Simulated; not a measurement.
**Run report: SiH$_{4}$, single-point calculation**

The run: single-point calculation of SiH$_{4}$. Method and program: RHF-CCSD(T), frozen core/def2-QZVPP.

The geometry comes from this level: PBE0-D4/def2-TZVP.

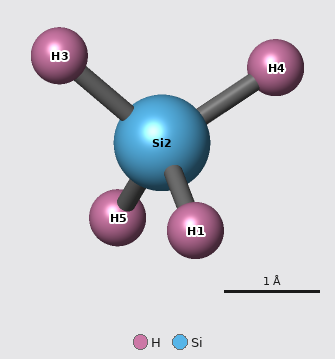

The structure (ball-and-stick view, seen at a tilt; atoms are numbered from 1 in the order of the input).

### Input
```yaml
crystal:
  periodic: [false, false, false]
  atoms:
    - {symbol: H, position_ang: [-1.709015, -0.200948, -1.021723]}
    - {symbol: Si, position_ang: [-0.906145, -0.170844, -2.270226]}
    - {symbol: H, position_ang: [-0.132758, 1.095302, -2.331323]}
    - {symbol: H, position_ang: [0.028787, -1.324460, -2.285647]}
    - {symbol: H, position_ang: [-1.813706, -0.253538, -3.442299]}
basis:
  gaussian: {orbitals: "def2-QZVPP.json"}
correlation: {method: ccsd_t}
```

Machine: 8 threads of Arm Neoverse V1, 23 GiB of memory available, shared host.

Launch command:
```bash
dft run in.yaml --threads 8 --pin off --events-out ev --progress --plain --max-ram 19148MiB
```

### What the program printed
```
Functional definition: HF
  name "HF"
  cite "Fock, Z. Phys. 61, 126 (1930) doi:10.1007/BF01340294"
  parent pbe
  exchange = exact_x
  correlation = 0
1096 factors; integrals over basis functions are off by at most 8.2e-4 eV
mean field evaluation 1: about -7925.1104 eV, gradient 1.0e1 eV
mean field evaluation 2: about -7925.1109 eV, gradient 1.0e1 eV
mean field evaluation 4: about -7925.8004 eV, gradient 3.7e-1 eV
mean field evaluation 8: about -7925.8010 eV, gradient 3.2e-5 eV
mean field evaluation 16: about -7925.7992 eV, gradient 3.7e-1 eV
mean field -7925.80098779 eV, -291.2678140006 hartree, gradient 2.1e-6 eV, S^2 0.000000; 0 other end points of the search recorded, 0 dependent functions left out
5 core orbitals not correlated: weight in the atoms' cores, before any rotation towards them, 1.000 or more for the frozen orbitals, at most 0.000 for the correlated occupied ones
reference -7925.80098779 eV, -291.2678140006 hartree; 4, 4 occupied and 181, 181 virtual orbitals, 1096 factors
second order -4.16785451 eV of doubles, -0.00000000 eV of singles
cycle   1  -4.69516287 eV  change   -5.3e-1 eV  update   5.4e-2
cycle   2  -4.91417764 eV  change   -2.2e-1 eV  update   1.9e-2
cycle   3  -4.91979521 eV  change   -5.6e-3 eV  update   4.5e-3
cycle   4  -4.91781442 eV  change    2.0e-3 eV  update   1.6e-3
cycle   5  -4.91764178 eV  change    1.7e-4 eV  update   4.4e-4
cycle   6  -4.91758499 eV  change    5.7e-5 eV  update   9.4e-5
cycle   7  -4.91759612 eV  change   -1.1e-5 eV  update   2.0e-5
cycle   8  -4.91760435 eV  change   -8.2e-6 eV  update   4.9e-6
perturbative correction -0.11696943 eV, -0.0042985473 hartree
Total energy: -7930.83556158 eV, -291.4528311746 hartree
```

### Key numbers

- outcome: converged
- total energy: −7930.8356 eV
- mean-field energy: −7925.8010 eV
- CCSD correlation: −4.9176 eV
- (T) correction: −0.1170 eV
- T1 diagnostic: 0.011
- SCF solution under orbital rotations: stable
- wall time: 4 s (CPU time 29 s)
- peak memory: 1.9 GiB
